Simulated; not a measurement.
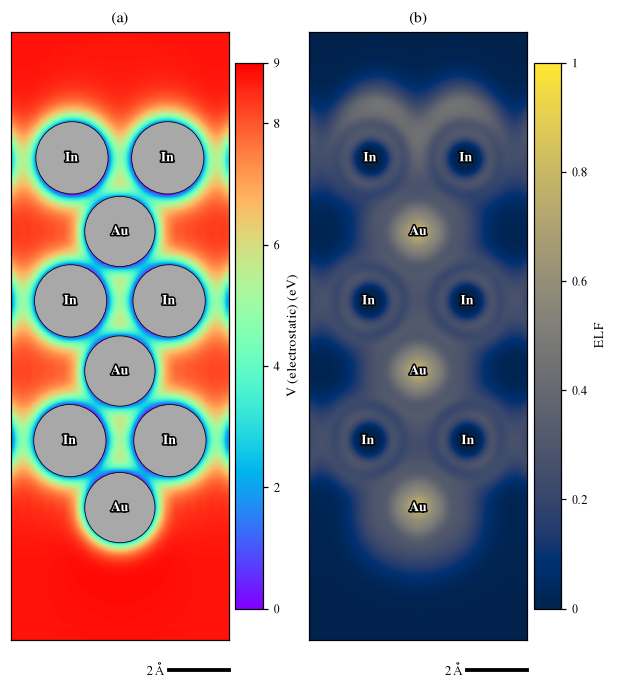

The picture shows: In2Au (slab). (a) electrostatic potential (local pseudopotential plus Hartree) felt by an electron; (b) electron localisation function on the (100) plane of the calculation cell, a cut from vacuum to vacuum. Grey discs cover the atomic cores in the potential map.

All numbers below come from DFT PBEsol, scalar-relativistic, plane waves, PAW.

```xyz
18
Lattice="4.6245 0.0000 0.0000 0.0000 6.5400 0.0000 0.0000 0.0000 26.5612" Properties=species:S:1:pos:R:3 pbc="T T T"
In    0.0000    4.9478    7.3697
In    0.0000    1.5922    7.3697
Au    2.3122    3.2700    7.5622
In    2.3122    1.6071    9.7891
In    2.3122    4.9329    9.7891
Au    0.0000    0.0000    9.8173
In    0.0000    4.9032   12.1252
In    0.0000    1.6368   12.1252
Au    2.3122    3.2700   12.1034
In    2.3122    1.6332   14.4360
In    2.3122    4.9068   14.4360
Au    0.0000    0.0000   14.4578
In    0.0000    4.8771   16.7720
In    0.0000    1.6629   16.7720
Au    2.3122    3.2700   16.7439
In    2.3122    1.6778   19.1915
In    2.3122    4.8621   19.1915
Au    0.0000    0.0000   18.9989
```

Interpret the plot.

Answer.
- Atoms in the plane: Au and In.
- In–Au (2.78 Å): the ELF is about 0.30 at the midpoint; no localised pair shows between them.
- In–In (3.18 Å): the ELF is about 0.40 at the midpoint; no shared electron pair shows on this line.
- In–Au (2.85 Å): the ELF is about 0.30 at the midpoint (no localised pair shows between them).
- In–Au (2.92 Å): the ELF is about 0.30 at the midpoint (no localised pair shows between them).
- In–In (3.27 Å): the ELF is about 0.30 at the midpoint: no shared electron pair shows on this line.
- The features right at Au lie inside the PAW spheres, where the map follows smoothed inner orbitals and isn't to be read closely.
- Outside the cores the potential energy rises away from the atoms and is highest in the vacuum; its zero is arbitrary.

Timing: the PBEsol relaxation behind this (18 atoms in its input) took 28 min on 2 threads of Arm Neoverse N1, with a peak memory of 2.8 GiB. Command: `dft run input.yaml --threads 2 --pin off --max-ram 5120MiB --backend cpu --events-out ev --progress --plain --runs-dir out`. The host was shared, and the program was a development build.
